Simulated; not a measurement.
# Atomic motion in the optical modes of TaN

TaN in the hexagonal space group P6̄2m. Drawn are two of the zone-centre modes. The arrows give direction and relative size of each atom's displacement. Modes computed with PBEsol by linear response (a plane-wave cutoff of 420 eV and 9 × 9 × 12 k-points), at the computed lattice constants.

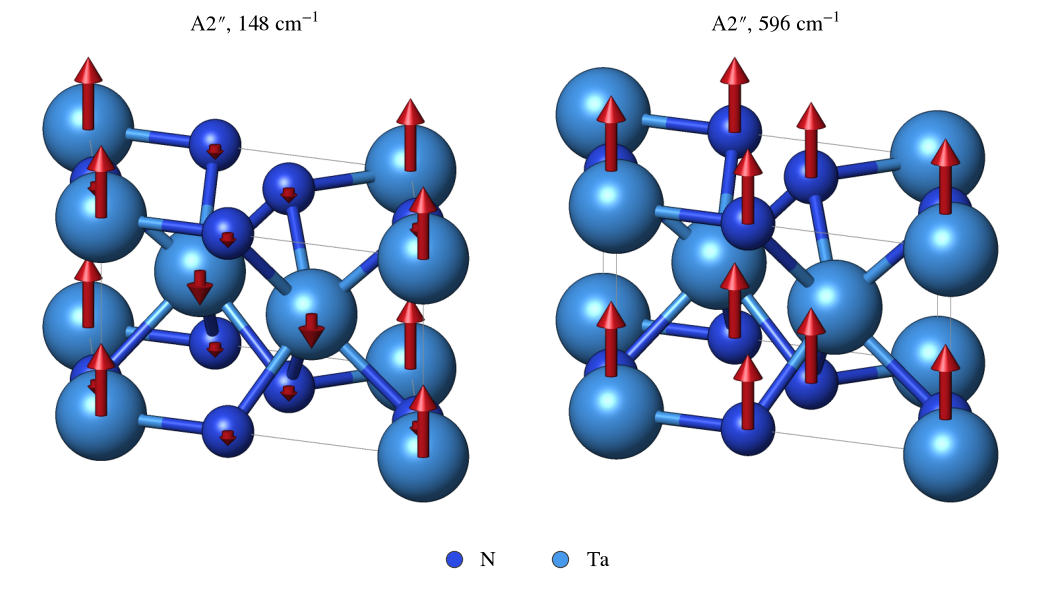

- The A2″ mode at 148 cm⁻¹: Ta has 99 % of the kinetic energy.
- The A2″ mode at 596 cm⁻¹: N has 92 % of the kinetic energy.

Measured cost: 2.1 min on 8 threads of Arm Neoverse N1, shared host (DFPT phonons, PBEsol, TaN, 6 atoms, k-mesh 9×9×12, cutoff 420 eV).
